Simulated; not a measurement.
# ZrO2 (Cubic zirconia, Fm-3m) under uniaxial strain along [001], part 3 of 3

Wanted: the shifts of the zone-centre modes of ZrO2 (Cubic zirconia, Fm-3m) with strain.

DFT LDA, scalar-relativistic, plane waves, PAW; PAW set soft_1.

So far, highest optical mode at the zone centre (no LO-TO term) (cm⁻¹): step 4 (modes at rest) 580; step 6 (strain 4 %) 579.

The database entry behind the starting cell differs from later determinations by our own check (about 0.5 % short), so it need not match the best structure at ambient conditions.

### 7. A member of the series: uniaxial strain of -4 % along [001]

The cell takes a uniaxial strain of -4 % along [001]. The strained length and the angles are held, while the rest of the cell and the atoms relax.

File input.yaml:

```yaml
crystal:
  lattice:
    - [0.0, 2.5267657239, 2.4127073965]
    - [2.5267657239, 0.0, 2.4127073965]
    - [2.5267657239, 2.5267657239, 0.0]
  atoms:
    - { symbol: O, position: [0.25, 0.25, 0.25] }
    - { symbol: O, position: [0.75, 0.75, 0.75] }
    - { symbol: Zr, position: [0.0, 0.0, 0.0] }
  conventional_axes: [[-1, 1, 1], [1, -1, 1], [1, 1, -1]]
kpoints:
  mp_grid: { grid: [8, 8, 8] }
hamiltonian:
  xc: lda
  pseudopotentials: { kind: paw, paw: { folder: soft_1 }, xc_functional: pbe }
scf:
  occupations: { method: fixed }
output:
  forces: true
  stress: true
  eigenvalues: true
relax:
  adjacent_minimum: "off"
  f_tol: 0.001
  max_steps: 60
  cell: { stress_tol: 0.01, fix: [c, angles] }
```

Started as:

```
$ dft run input.yaml --threads 4 --pin off --max-ram 10240MiB --backend cpu --events-out ev --progress --plain --runs-dir out
```

Numbers of over 12 decimals in the logs are rounded to 6 here.

Log:

```text
[...]
Crystal: 3 atoms, lattice volume = 30.808 Å³
Basis set: ecut = 420 eV, 585 PW (Γ)
Bands: 16, of which v1, the nominal top of the filled ones, is band 12 counted from 1 (11 counted from 0)
Symmetry: 16 space group operations
[...]
k-points: 59 of 512
[...]
k-point 58: bands = [... 8 lower, 9.5394, 11.0653, 11.0653, 13.2145, 16.7192, 17.8060, 19.7167, 20.8384]
--- Relaxed structure (4 steps of the walk, 4 accepted, 2 SCFs on fresh bases) ---
[...]
cell:  # Å, volume = 30.9265 Å³
    - [0.0, 2.531617, 2.4127073965]
    - [2.531617, 0.0, 2.4127073965]
    - [2.531617, 2.531617, 0.0]
  atoms:
    - { symbol: O, position: [0.25, 0.25, 0.25] }
    - { symbol: O, position: [0.75, 0.75, 0.75] }
    - { symbol: Zr, position: [0, 0, 0] }
[key lines of the parts left out:]
SCF converged after 5 iterations
Free energy (F): -5193.489916 eV
Fermi energy:    13.214468 eV
P = ⅓ Tr σ = 7.6071 GPa (76.071 kbar)
```

Wall time 20 s (4 threads of Intel Xeon at 2.50GHz (Skylake/Cascade Lake), shared host); peak memory 0.34 GiB; 25 s of CPU time.

Relaxation path:

```
step  energy less that of the first step (eV)  largest force component (eV/Å)  pressure (GPa)  volume (Å³)
   1                                   0.0000                          0.0000            8.76        30.81
   2                                   0.0001                          0.0000            7.34        30.95
   3                                   0.0000                          0.0000            7.60        30.92
  4*                                  -0.0006                          0.0000            7.63        30.92
   5                                  -0.0006                          0.0000            7.61        30.93
  6*                                  -0.0006                          0.0000            7.61        30.93
```

Relaxation steps marked * repeat the geometry before them on a plane-wave basis chosen anew for their cell, so energy and pressure can jump there.

The run keeps the 16 symmetry operations that it works with, so distortions that break them were not tested.

```
conventional cell, symmetrised  before  after  change
                         a (Å)   3.573  3.580  +0.2 %
                         b (Å)   3.573  3.580  +0.2 %
                         c (Å)   4.825  4.825  +0.0 %
              volume (Å³/atom)   10.27  10.31  +0.4 %
```

Final coordinates:

```
O Zr
1.0
     0.00000    2.53162    2.41271
     2.53162    0.00000    2.41271
     2.53162    2.53162    0.00000
O Zr
2 1
Cartesian
  1.2658 1.2658 1.2064
  3.7974 3.7974 3.6191
  0.0000 0.0000 0.0000
```

Numbers from this step:

| Item | Value |
| --- | --- |
| pressure | 7.607 GPa |
| gap on the k-mesh | 2.754 eV |
| volume per atom | 10.31 Å³ |

The forces vanish by symmetry.

The cell grew by 0.4 % in volume.

### 8. Zone-centre modes of the member: uniaxial strain of -4 % along [001]

The zone-centre modes follow for uniaxial strain of -4 % along [001], with the response to a field.

input.yaml, the sections that differ from step 7:

```yaml
crystal:
  lattice:
    - [0.0, 2.531616523, 2.4127073965]
    - [2.531616523, 0.0, 2.4127073965]
    - [2.531616523, 2.531616523, 0.0]
  atoms:
    - { symbol: O, position: [0.25, 0.25, 0.25] }
    - { symbol: O, position: [0.75, 0.75, 0.75] }
    - { symbol: Zr, position: [0.0, 0.0, 0.0] }
output:
  eigenvalues: true
phonons:
  method: dfpt
  dielectric: true
  rigid_motions: translations
# kpoints, hamiltonian, scf: as in step 7
# relax: removed
```

Log:

```text
[...]
Crystal: 3 atoms, lattice volume = 30.926 Å³
Basis set: ecut = 420 eV, 585 PW (Γ), exchange–correlation on 48×48×48 points (8 copies of the dense FFT grid, shifted against one another)
Bands: 16, of which v1, the nominal top of the filled ones, is band 12 counted from 1 (11 counted from 0)
Symmetry: 16 space group operations
k-points: 260 of 512 (irreducible under 1 space group operation, time reversal used)
[...]
optical modes at Γ + LO–TO along q̂ = [1.0000, 0.0000, 0.0000]:
      ω (cm⁻¹)  modes    IR ((D/Å)²/amu)
[...]
optical modes at Γ + LO–TO along q̂ = [0.0000, 1.0000, 0.0000]:
      ω (cm⁻¹)  modes    IR ((D/Å)²/amu)
[...]
optical modes at Γ + LO–TO along q̂ = [0.0000, 0.0000, 1.0000]:
      ω (cm⁻¹)  modes    IR ((D/Å)²/amu)
        287.99      2            66.8950
        572.79      2             0.0000
        657.56      1             0.0000
        672.61      1            30.2226
[key lines of the parts left out:]
SCF converged after 9 iterations
Free energy (F): -5193.489918 eV
Fermi energy:    13.214467 eV
```

It took 95 s on 4 threads; peak memory 0.76 GiB.

Numbers from this step:

```
sum-rule residual before enforcement                    : 4.04e-5 eV/Å²
miss of the charge sum rule                             : 4.24e-6 e
highest optical mode at the zone centre (no LO-TO term) : 657.6 cm⁻¹
lowest optical zone-centre mode                         : 284.4 cm⁻¹
mean high-frequency dielectric constant                 : 5.813
largest Born charge (third of the trace)                : 5.764 e
mean static dielectric constant                         : 32.94
top of the zone-centre spectrum with the field          : 687.7 cm⁻¹
```

Without the LO-TO term. Patterns of degenerate modes are one choice out of their space. The modes at Γ (shares of kinetic energy by element, %):

| mode | frequency (cm⁻¹) | symmetry | O % | Zr % |
| --- | --- | --- | --- | --- |
| 1 | 0.0 | acoustic | 26 | 74 |
| 2 | 0.0 | acoustic | 26 | 74 |
| 3 | 0.0 | acoustic | 26 | 74 |
| 4 | 284.4 | A2u | 74 | 26 |
| 5 | 288.0 | Eu | 74 | 26 |
| 6 | 288.0 | Eu | 74 | 26 |
| 7 | 572.8 | Eg | 100 | 0 |
| 8 | 572.8 | Eg | 100 | 0 |
| 9 | 657.6 | B1g | 100 | 0 |

Transverse modes. Infrared lines, with heights relative to the strongest:

| position (cm⁻¹) | label | relative intensity |
| --- | --- | --- |
| 284 | A2u | 45 |
| 288 | Eu | 100 |
| 573 | Eg | 0.0 |
| 658 | B1g | 0.0 |

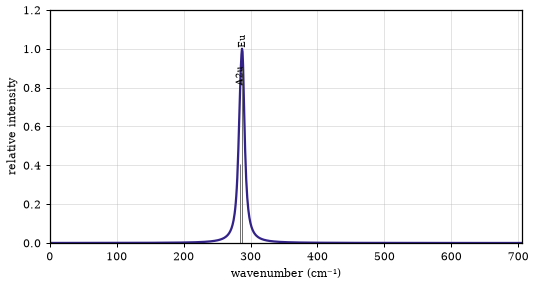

The infrared spectrum, broadened with Lorentzians of width 8 cm⁻¹; bars mark the lines.

Without the LO-TO term the lowest optical mode is real, 284 cm⁻¹, and the highest lies at 657.6 cm⁻¹.

For the highest optical mode at the zone centre (no LO-TO term), step 4 gave 580 cm⁻¹; this run, with strain -4 %, gives 658 cm⁻¹ (+13 %).

### 9. The series together

The members are set side by side, also those not shown above.

Stress is positive in compression; energies are extrapolated to zero smearing, and E0 is that at rest; the axis is the direction of the strain; the edges not held and the atoms are relaxed in each cell. State of the crystal along the series:

| strain (%) | stress along the axis (GPa) | free strain along [100] (%) | free strain along [010] (%) | E - E0 (meV/atom) | gap on mesh (eV) | ε∞ along the axis | ε∞ across the axis, mean | ε0 along the axis | ε0 across the axis, mean | largest Born charge in size, a third of the trace (e) | top mode with the field, highest of q along x, y and z (cm⁻¹) |
| --- | --- | --- | --- | --- | --- | --- | --- | --- | --- | --- | --- |
| -4 | 22.82 | 0.7313 | 0.7313 | 29.79 | 2.754 | 5.61 | 5.914 | 31.38 | 33.73 | 5.764 | 687.7 |
| -3 | 16.84 | 0.5383 | 0.5383 | 16.56 | 2.919 | 5.649 | 5.88 | 32.32 | 34.35 | 5.756 | 682.2 |
| -2 | 11.05 | 0.3519 | 0.3519 | 7.265 | 3.072 | 5.693 | 5.849 | 33.57 | 35.11 | 5.75 | 676.4 |
| -1 | 5.442 | 0.1722 | 0.1722 | 1.808 | 3.216 | 5.745 | 5.823 | 35.15 | 36.03 | 5.746 | 670.3 |
| 0 | -0.003865 | 0 | 0 | 0 | 3.351 | 5.801 | 5.801 | 37.14 | 37.14 | 5.743 | 664 |
| 1 | -5.289 | -0.1663 | -0.1663 | 1.747 | 3.227 | 5.864 | 5.783 | 39.63 | 38.46 | 5.742 | 660.8 |
| 2 | -10.43 | -0.3249 | -0.3249 | 6.945 | 3.095 | 5.931 | 5.769 | 42.77 | 40.02 | 5.742 | 657.2 |
| 3 | -15.43 | -0.4762 | -0.4762 | 15.43 | 2.958 | 6.004 | 5.759 | 46.77 | 41.9 | 5.744 | 653.2 |
| 4 | -20.29 | -0.6199 | -0.6199 | 27.07 | 2.815 | 6.083 | 5.753 | 51.99 | 44.14 | 5.747 | 648.8 |

Without the LO-TO term; optical modes are counted from below at rest and tracked from member to member by their patterns, and modes that stay within 0.3 cm⁻¹ of each other stand once; labels, where given, are those at rest, then, where named, those of the strained cell; the edges not held and the atoms are relaxed in each cell. Optical modes along the series:

```
strain (%)  optical mode 1 T1u to A2u single part (cm⁻¹)  optical mode 2 T1u to Eu pair part (cm⁻¹)  optical mode 3 T2g single part (cm⁻¹)  optical mode 4 T2g to Eg pair part (cm⁻¹)
        -4                                         284.4                                        288                                  657.6                                      572.8
        -3                                         280.5                                      282.2                                  637.8                                      575.7
        -2                                         275.6                                      276.1                                  618.3                                      577.9
        -1                                         269.5                                      269.5                                  599.2                                      579.4
         0                                         262.4                                      262.4                                  580.3                                      580.3
         1                                         254.2                                        255                                  561.5                                      580.7
         2                                         244.8                                        247                                  542.8                                      580.7
         3                                           234                                      238.7                                  524.1                                      580.2
         4                                         221.9                                      229.8                                  505.3                                      579.4
```

Value and slope at zero strain of a cubic (a lower polynomial where under five rows exist) through the rows within 2 % of rest. Slopes at rest:

| mode | frequency (cm⁻¹) | shift per percent of strain (cm⁻¹) | shift per GPa of compressive stress (cm⁻¹) |
| --- | --- | --- | --- |
| optical mode 1 T1u to A2u single part | 262.4 | -7.68 | 1.43 |
| optical mode 2 T1u to Eu pair part | 262.4 | -7.25 | 1.35 |
| optical mode 3 T2g single part | 580.3 | -18.82 | 3.51 |
| optical mode 4 T2g to Eg pair part | 580.3 | 0.67 | -0.13 |

### 10. Outcome

```
members                                                          : 9
highest optical mode at the zone centre (no LO-TO term), at rest : 580.3 cm⁻¹
Young’s modulus along [001]                                      : 536 GPa
optical mode 1 T1u to A2u single part, shift per percent         : -7.68 cm⁻¹
optical mode 2 T1u to Eu pair part, shift per percent            : -7.25 cm⁻¹
optical mode 3 T2g single part, shift per percent                : -18.82 cm⁻¹
optical mode 4 T2g to Eg pair part, shift per percent            : 0.67 cm⁻¹
```

What this shows: The stress changes by 5.36 GPa for each percent, a Young’s modulus of 536 GPa along [001]. For each percent the free edge responds with -0.17 %. The strain lowers the symmetry: the level at 580.3 cm⁻¹ splits, into 657.6 and 572.8 cm⁻¹ at -4 %. Within 2 % of rest optical mode 4 T2g to Eg pair part bends away from a straight line, so a single slope holds only near rest. The fastest shift in the table of slopes is -18.8 cm⁻¹ for each percent (optical mode 3 T2g single part), or 3.5 cm⁻¹ for each GPa of compressive stress. For small strain, the measured shift of a line that Raman or infrared light can see, divided by its slope, estimates the stress, if the state of stress is of this kind. For infrared-active modes these slopes hold for the transverse lines; longitudinal ones carry the field and shift otherwise. These are harmonic frequencies at zero temperature: anharmonic shifts, linewidths and thermal expansion are left out. The PAW files were made for PBE; the program adapts parts of them to the functional of the run, but their partial waves stay those of PBE, an approximation that was not tested in this session. Only the zone centre was solved, so an instability at another wavevector cannot show here. The cubic phase of this oxide is a high-temperature one, known to be unstable at zero temperature to an oxygen mode at X.

[Logs are printed without paths, hosts, clocks, repeated set-up lines and the standing remarks that a program may print on its own settings, such as how far it seeks lower states.]

[Hosts, paths, dates, database ids (printed as entryN), source tags and the programs' standing remarks are cut or masked in the printed files.]
